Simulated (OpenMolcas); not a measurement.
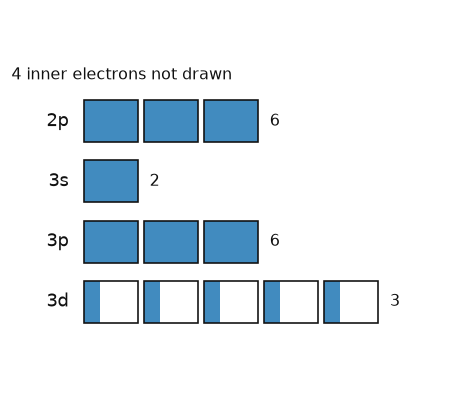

The outer shells of the leading configuration of the lowest level: a box for each of the 2l + 1 orbitals, shaded by the share of the shell that is filled, with the electron count at the right.

# Run report: Cr³⁺, multiconfigurational calculation

Cr³⁺, among 4 point charges of −2 e at 1.85 Å, tetrahedron (Td), whose field is part of the energies. Computed at this level: state-averaged CASSCF, active space 3 electrons in the shell 3d, basis ANO-RCC-VDZP, DKH2 scalar Hamiltonian, spin-orbit coupling by RASSI with atomic mean-field integrals (OpenMolcas).

**Input**
```
&GATEWAY
Coord
1

Cr 0.0 0.0 0.0
Basis=ANO-RCC-VDZP
Group=NoSym
NoMove
AngMom=0.0 0.0 0.0
AMFI
XField
4 Angstrom 0
1.068098 1.068098 1.068098 -2.000000
1.068098 -1.068098 -1.068098 -2.000000
-1.068098 1.068098 -1.068098 -2.000000
-1.068098 -1.068098 1.068098 -2.000000
&SEWARD
&RASSCF
FileOrb=start.orb
Symmetry=1
Spin=4
nActEl=3 0 0
Inactive=9
Ras2=5
CIRoot=10 10 1
SDav=10
CIMx=300
Iter=120 100
PrWF=0.3
OrbListing=Nothing
MaxOrb=0
>>> COPY $Project.JobIph JOB001
&RASSCF
FileOrb=start.orb
Symmetry=1
Spin=2
nActEl=3 0 0
Inactive=9
Ras2=5
CIRoot=40 40 1
SDav=40
CIMx=300
Iter=120 100
PrWF=0.3
OrbListing=Nothing
MaxOrb=0
>>> COPY $Project.JobIph JOB002
&RASSI
NrOfJobIphs=2 10 40
1 2 3 4 5 6 7 8 9 10
1 2 3 4 5 6 7 8 9 10 11 12 13 14 15 16 17 18 19 20 21 22 23 24 25 26 27
28 29 30 31 32 33 34 35 36 37 38 39 40
IphNames
JOB001
JOB002
EJob
SpinOrbit
DIPRint=1.0
SOCoupling=1000.0
Subsets=2
Property=9
'ANGMOM' 1 'ANGMOM' 2 'ANGMOM' 3 'MLTPL  1' 1 'MLTPL  1' 2 'MLTPL  1' 3
'AMFI' 1 'AMFI' 2 'AMFI' 3
SOProperty=3
'ANGMOM' 1 'ANGMOM' 2 'ANGMOM' 3
```

The file start.orb holds starting orbitals from an earlier step. A driver script formed the levels outside the program, from RASSI's spin-orbit matrix and the active-space energies, averaged over the components of each term or state.

Hardware: 1 CPU thread, shared host.

Command:
```bash
OMP_NUM_THREADS=1 MOLCAS_MEM=1689 MOLCAS_PROJECT=a pymolcas a.inp > a.log  # once for each step of the input, in one work folder
```

**The program's output (extracts)**
```
--- SEWARD ---
Basis set label: CR.ANO-RCC...5S4P2D1F.

      Electronic valence basis set:
      ------------------
      Associated Effective Charge  24.000000 au
      Associated Actual Charge     24.000000 au
      Nuclear Model: Point charge

      Shell  nPrim  nBasis  Cartesian Spherical Contaminant
         s      21       5        X
         p      15       4        X
         d      10       2                 X
         f       6       1                 X
                  Relativistic Douglas-Kroll-Hess integrals:
                    - DKH order of Hamiltonian: 2
                    - DKH order of Properties : 0
                  Atomic mean-field integrals
--- RASSCF ---
Wave function specifications:
      -----------------------------

      Number of closed shell electrons          18
      Number of electrons in active shells       3
      Max number of holes in RAS1 space          0
      Max nr of electrons in RAS3 space          0
      Number of inactive orbitals                9
      Number of active orbitals                  5
      Number of secondary orbitals              20
      Spin quantum number                      1.5
      State symmetry                             1
Orbital specifications:
      -----------------------

      Symmetry species                           1
                                                 a
      Frozen orbitals                            0
      Inactive orbitals                          9
      Active orbitals                            5
      RAS1 orbitals                              0
      RAS2 orbitals                              5
      RAS3 orbitals                              0
      Secondary orbitals                        20
      Deleted orbitals                           0
      Number of basis functions                 34
      Number of CSFs                            10
      Number of root(s) required                10
      Iter CI   SX   CI       RASSCF       Energy    max ROT     max BLB   max BLB  Level Ln srch  Step   QN
          iter iter root      energy       change     param      element    value   shift minimum  type update
 Nr of preliminary CI iterations:   1
      Total energies have been shifted. Add                -1000.00 au
        1   1    8    0   -54.36694320    0.00E+00  -2.09E-01*   8  21 1 -3.81E-01*  0.12   0.00    SX    NO
        2   1    8    0   -54.59229259   -2.25E-01* -4.21E-02    9  22 1  2.00E-01*  0.40   0.00    SX    NO
        3   1    7    0   -54.61050289   -1.82E-02*  2.04E-02    8  21 1 -3.81E-02*  0.30   0.00    SX    NO
        4   1    7    0   -54.61211508   -1.61E-03* -5.77E-03    9  22 1  1.97E-02*  0.34   0.00    SX    NO
        5   1    7    0   -54.61232979   -2.15E-04* -1.82E-03    8  21 1 -5.91E-03*  0.33   0.74    QN   YES
        6   1    6    0   -54.61236065   -3.09E-05*  1.04E-04    9  10 1  2.59E-04*  0.33   1.02    QN   YES
        7   1    5    0   -54.61236080   -1.42E-07*  3.83E-05    9  10 1  9.69E-05   0.33   1.39    QN   YES
        8   1    4    0   -54.61236081   -1.52E-08* -3.20E-06    7  11 1  9.33E-06   0.33   1.03    QN   YES
        9   1    4    0   -54.61236081   -1.96E-10  -1.40E-06    6  16 1 -2.27E-06   0.33   1.35    QN   YES
      Convergence after  9 iterations
       10   1    4    0   -54.61236081   -1.84E-11  -1.40E-06    9  19 1  1.42E-07   0.33   1.35    QN   YES
      Natural orbitals and occupation numbers for root  1
      sym 1:   0.022747   0.977253   1.000000   0.022747   0.977253
      Natural orbitals and occupation numbers for root  2
      sym 1:   0.010875   0.989125   0.989125   0.010875   1.000000
      Natural orbitals and occupation numbers for root  3
      sym 1:   0.045530   0.045530   1.000000   0.954470   0.954470
::    RASSCF root number  1 Total energy:  -1054.64293199
::    RASSCF root number  2 Total energy:  -1054.64293199
::    RASSCF root number  3 Total energy:  -1054.64293199
::    RASSCF root number  4 Total energy:  -1054.63349356
::    RASSCF root number  5 Total energy:  -1054.63349356
::    RASSCF root number  6 Total energy:  -1054.63349356
::    RASSCF root number  7 Total energy:  -1054.62196990
::    RASSCF root number  8 Total energy:  -1054.55745385
::    RASSCF root number  9 Total energy:  -1054.55745385
::    RASSCF root number 10 Total energy:  -1054.55745385
--- RASSCF ---
Wave function specifications:
      -----------------------------

      Number of closed shell electrons          18
      Number of electrons in active shells       3
      Max number of holes in RAS1 space          0
      Max nr of electrons in RAS3 space          0
      Number of inactive orbitals                9
      Number of active orbitals                  5
      Number of secondary orbitals              20
      Spin quantum number                      0.5
      State symmetry                             1
Orbital specifications:
      -----------------------

      Symmetry species                           1
                                                 a
      Frozen orbitals                            0
      Inactive orbitals                          9
      Active orbitals                            5
      RAS1 orbitals                              0
      RAS2 orbitals                              5
      RAS3 orbitals                              0
      Secondary orbitals                        20
      Deleted orbitals                           0
      Number of basis functions                 34
      Number of CSFs                            40
      Number of root(s) required                40
      Iter CI   SX   CI       RASSCF       Energy    max ROT     max BLB   max BLB  Level Ln srch  Step   QN
          iter iter root      energy       change     param      element    value   shift minimum  type update
 Nr of preliminary CI iterations:   1
      Total energies have been shifted. Add                -1000.00 au
        1   1    7    0   -54.49841577    0.00E+00  -1.62E-02   10  23 1 -1.33E-02*  0.33   0.00    SX    NO
        2   1    7    0   -54.49955849   -1.14E-03*  1.56E-03    7  20 1 -1.52E-02*  0.31   0.00    SX    NO
        3   1    6    0   -54.49965967   -1.01E-04*  1.68E-03    7  20 1  2.10E-03*  0.31   0.00    SX    NO
        4   1    6    0   -54.49967076   -1.11E-05*  3.41E-04    7  20 1 -1.66E-03*  0.31   0.00    SX    NO
        5   1    6    0   -54.49967212   -1.36E-06*  1.48E-04    7  20 1  4.16E-04*  0.31   0.75    QN   YES
        6   1    5    0   -54.49967233   -2.07E-07*  1.70E-05    6  16 1 -2.70E-05   0.31   1.04    QN   YES
        7   1    4    0   -54.49967233   -2.52E-09   3.68E-06    6  16 1 -8.34E-06   0.31   1.21    QN   YES
      Convergence after  7 iterations
        8   1    4    0   -54.49967233   -1.09E-10   3.68E-06    8  13 1 -4.77E-07   0.31   1.21    QN   YES
      Natural orbitals and occupation numbers for root  1
      sym 1:   0.187871   0.882199   1.548419   0.151832   0.229680
      Natural orbitals and occupation numbers for root  2
      sym 1:   0.191717   1.548419   0.882199   0.227757   0.149908
      Natural orbitals and occupation numbers for root  3
      sym 1:   0.417282   0.392524   0.958920   0.586313   0.644960
::    RASSCF root number  1 Total energy:  -1054.56450481
::    RASSCF root number  2 Total energy:  -1054.56450481
::    RASSCF root number  3 Total energy:  -1054.55989216
::    RASSCF root number  4 Total energy:  -1054.55989216
::    RASSCF root number  5 Total energy:  -1054.55989216
::    RASSCF root number  6 Total energy:  -1054.55842093
::    RASSCF root number  7 Total energy:  -1054.55842093
::    RASSCF root number  8 Total energy:  -1054.55842093
::    RASSCF root number  9 Total energy:  -1054.55426086
::    RASSCF root number 10 Total energy:  -1054.53595645
::    RASSCF root number 11 Total energy:  -1054.53595645
::    RASSCF root number 12 Total energy:  -1054.53595645
::    RASSCF root number 13 Total energy:  -1054.53190880
::    RASSCF root number 14 Total energy:  -1054.53190880
::    RASSCF root number 15 Total energy:  -1054.53190880
::    RASSCF root number 16 Total energy:  -1054.53187636
::    RASSCF root number 17 Total energy:  -1054.53187636
::    RASSCF root number 18 Total energy:  -1054.53187636
::    RASSCF root number 19 Total energy:  -1054.52842646
::    RASSCF root number 20 Total energy:  -1054.52842646
::    RASSCF root number 21 Total energy:  -1054.52231321
::    RASSCF root number 22 Total energy:  -1054.52231321
::    RASSCF root number 23 Total energy:  -1054.52231321
::    RASSCF root number 24 Total energy:  -1054.51957847
::    RASSCF root number 25 Total energy:  -1054.51957847
::    RASSCF root number 26 Total energy:  -1054.51734405
::    RASSCF root number 27 Total energy:  -1054.51734405
::    RASSCF root number 28 Total energy:  -1054.51734405
::    RASSCF root number 29 Total energy:  -1054.45492545
::    RASSCF root number 30 Total energy:  -1054.45492545
--- RASSI ---
SPIN-FREE ENERGIES:
  (Shifted by EMIN (a.u.) =      -1054.6429319941)

 SF State       Relative EMIN(au)   Rel lowest level(eV)    D:o, cm**(-1)      L_eff

     1             0.0000000000        0.0000000000              0.0000         3.0
     2             0.0000000000        0.0000000000              0.0000         3.0
     3             0.0000000000        0.0000000000              0.0000         3.0
     4             0.0094384379        0.2568329795           2071.4977         3.0
     5             0.0094384379        0.2568329795           2071.4977         3.0
     6             0.0094384379        0.2568329795           2071.4977         3.0
     7             0.0209620931        0.5704076124           4600.6477         3.0
    11             0.0784271869        2.1341124756          17212.7779         4.0
    12             0.0784271869        2.1341124756          17212.7779         4.0
    13             0.0830398328        2.2596289645          18225.1367         3.9
    14             0.0830398328        2.2596289645          18225.1367         3.9
    15             0.0830398328        2.2596289645          18225.1367         3.9
    16             0.0845110686        2.2996633287          18548.0356         4.1
    17             0.0845110686        2.2996633287          18548.0356         4.1
    18             0.0845110686        2.2996633287          18548.0356         4.1
    10             0.0854781402        2.3259786888          18760.2833         1.0
     8             0.0854781402        2.3259786888          18760.2833         1.0
     9             0.0854781402        2.3259786888          18760.2833         1.0
    19             0.0886711359        2.4128645276          19461.0649         4.0
    20             0.1069755435        2.9109528325          23478.4180         2.9
    21             0.1069755435        2.9109528325          23478.4180         2.9
    22             0.1069755435        2.9109528325          23478.4180         2.9
    23             0.1110231951        3.0210950447          24366.7748         4.9
    24             0.1110231951        3.0210950447          24366.7748         4.9
    25             0.1110231951        3.0210950447          24366.7748         4.9
    26             0.1110556373        3.0219778410          24373.8951         4.6
    27             0.1110556373        3.0219778410          24373.8951         4.6
    28             0.1110556373        3.0219778410          24373.8951         4.6
    29             0.1145055294        3.1158541871          25131.0588         4.8
    30             0.1145055294        3.1158541871          25131.0588         4.8
    31             0.1206187832        3.2822042969          26472.7630         4.0
    32             0.1206187832        3.2822042969          26472.7630         4.0
    33             0.1206187832        3.2822042969          26472.7630         4.0
    34             0.1233535236        3.3566203764          27072.9691         2.2
    35             0.1233535236        3.3566203764          27072.9691         2.2
    36             0.1255879434        3.4174220368          27563.3676         2.7
    37             0.1255879434        3.4174220368          27563.3676         2.7
    38             0.1255879434        3.4174220368          27563.3676         2.7
    39             0.1880065488        5.1159188161          41262.6680         3.0
    40             0.1880065488        5.1159188161          41262.6680         3.0
Eigenvalues of complex Hamiltonian:
   -----------------------------------
  (Shifted by EMIN (a.u.) =      -1054.6429319941)

 SO State       Relative EMIN(au)   Rel lowest level(eV)    D:o, cm**(-1)     J-value

     1            -0.0013609151        0.0000000000              0.0000         2.0
     2            -0.0013609151        0.0000000000              0.0000         1.9
     3            -0.0013609151        0.0000000000              0.0000         2.0
     4            -0.0013609151        0.0000000000              0.0000         1.9
     5            -0.0010803292        0.0076351302             61.5815         2.2
     6            -0.0010803292        0.0076351302             61.5815         2.2
     7             0.0004429779        0.0490864288            395.9087         3.0
     8             0.0004429779        0.0490864288            395.9087         2.8
     9             0.0004429779        0.0490864288            395.9087         2.8
    10             0.0004429779        0.0490864288            395.9087         3.0
    11             0.0015546996        0.0793379180            639.9035         3.4
    12             0.0015546996        0.0793379180            639.9035         3.4
    13             0.0089155505        0.2796368740           2255.4235         2.6
    14             0.0089155505        0.2796368740           2255.4235         2.6
    15             0.0090834760        0.2842063582           2292.2789         2.7
    16             0.0090834760        0.2842063582           2292.2789         2.5
    17             0.0090834760        0.2842063582           2292.2789         2.7
    18             0.0090834760        0.2842063582           2292.2789         2.5
    19             0.0098132390        0.3040642211           2452.4433         3.0
    20             0.0098132390        0.3040642211           2452.4433         3.0
    21             0.0100472734        0.3104326227           2503.8080         2.8
    22             0.0100472734        0.3104326227           2503.8080         3.5
    23             0.0100472734        0.3104326227           2503.8080         3.5
    24             0.0100472734        0.3104326227           2503.8080         2.9
    25             0.0211671886        0.6130209309           4944.3473         2.8
    26             0.0211671886        0.6130209309           4944.3473         3.2
    27             0.0211671886        0.6130209309           4944.3473         3.2
    28             0.0211671886        0.6130209309           4944.3473         2.8
    29             0.0781764743        2.1643226237          17456.4392         3.1
    30             0.0781764743        2.1643226237          17456.4392         3.1
    31             0.0781764743        2.1643226237          17456.4392         3.1
    32             0.0781764743        2.1643226237          17456.4392         3.1
    33             0.0820661530        2.2701661714          18310.1250         2.8
    34             0.0820661530        2.2701661714          18310.1250         2.8
    35             0.0833607183        2.3053930899          18594.2493         3.2
    36             0.0833607183        2.3053930899          18594.2493         3.2
    37             0.0833607183        2.3053930899          18594.2493         3.5
    38             0.0833607183        2.3053930899          18594.2493         3.5
    39             0.0837843766        2.3169214192          18687.2315         3.2
    40             0.0837843766        2.3169214192          18687.2315         3.2
    41             0.0842598864        2.3298606984          18791.5938         0.4
Weights of the five most important spin-orbit-free states for each spin-orbit state.

 SO State  Total energy (au)           Spin-free states, spin, and weights
 -------------------------------------------------------------------------------------------------------
    1        -0.001361       3 1.5  0.3862    2 1.5  0.3249    1 1.5  0.2602    6 1.5  0.0163    5 1.5  0.0062
    2        -0.001361       3 1.5  0.4389    2 1.5  0.3074    1 1.5  0.2249    6 1.5  0.0126    4 1.5  0.0079
    3        -0.001361       1 1.5  0.3853    2 1.5  0.3344    3 1.5  0.2515    4 1.5  0.0139    5 1.5  0.0110
    4        -0.001361       1 1.5  0.4245    2 1.5  0.3283    3 1.5  0.2185    5 1.5  0.0126    4 1.5  0.0102
    5        -0.001080       3 1.5  0.3314    2 1.5  0.3314    1 1.5  0.3314    6 1.5  0.0019    5 1.5  0.0019
    6        -0.001080       2 1.5  0.3314    1 1.5  0.3314    3 1.5  0.3314    6 1.5  0.0019    5 1.5  0.0019
    7         0.000443       3 1.5  0.4923    1 1.5  0.3795    2 1.5  0.1080    4 1.5  0.0069    6 1.5  0.0068
    8         0.000443       2 1.5  0.5573    1 1.5  0.2708    3 1.5  0.1516    5 1.5  0.0070    4 1.5  0.0065
    9         0.000443       2 1.5  0.5328    3 1.5  0.2457    1 1.5  0.2012    5 1.5  0.0071    6 1.5  0.0064
   10         0.000443       1 1.5  0.4547    3 1.5  0.4167    2 1.5  0.1082    6 1.5  0.0069    4 1.5  0.0068
   11         0.001555       3 1.5  0.3305    2 1.5  0.3305    1 1.5  0.3305    4 1.5  0.0027    5 1.5  0.0027
   12         0.001555       2 1.5  0.3305    3 1.5  0.3305    1 1.5  0.3305    5 1.5  0.0027    6 1.5  0.0027
```

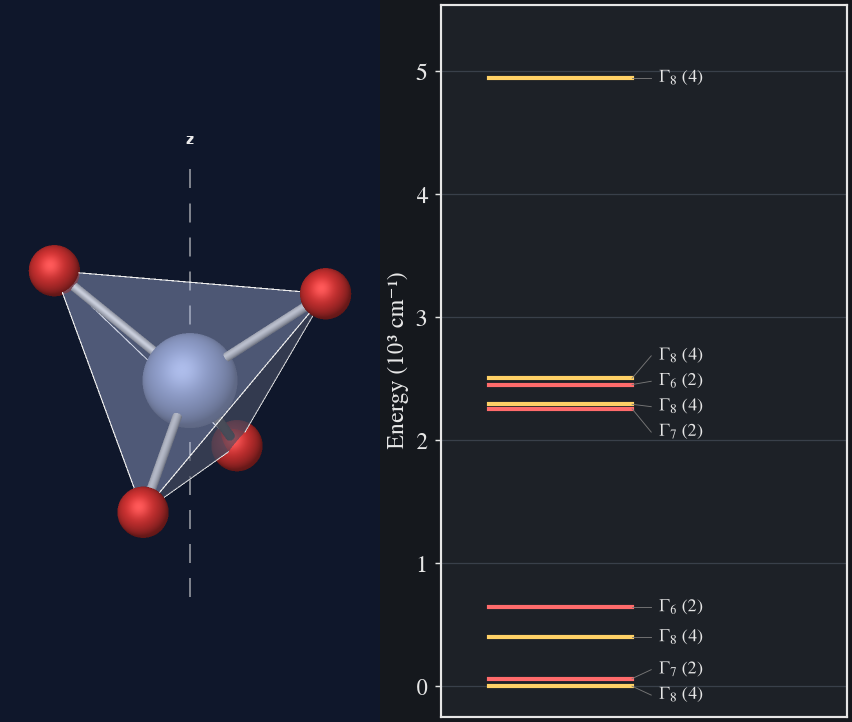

Cr³⁺ (3d³) among 4 point charges of −2 e at 1.85 Å, arranged as: tetrahedron (Td), with its levels. Labels give the representation in O, Td, D4 or D3 as the site allows (double group for half-integer spin) where it could be assigned and, in brackets, the degeneracy; spin-free states, where drawn, share the zero of the spin-orbit levels. The ground level is Γ₈, 4-fold degenerate, 100 % from states of spin multiplicity 4. The next level lies at 62 cm⁻¹ (Γ₇).

**Results in brief**

```
                                 quantity                value
                                  outcome            converged
      energy of the lowest spin-free term  −1054.64293 hartree
    energy of the lowest spin-orbit level  −1054.64429 hartree
largest spread among components of a term             0.0 cm⁻¹
                                wall time                 17 s
```

**Notes**

Without dynamic correlation the splittings between terms come out too large, often by 20 to 50 %. Limits: point charges lack covalency, field too small at true ligand charges.
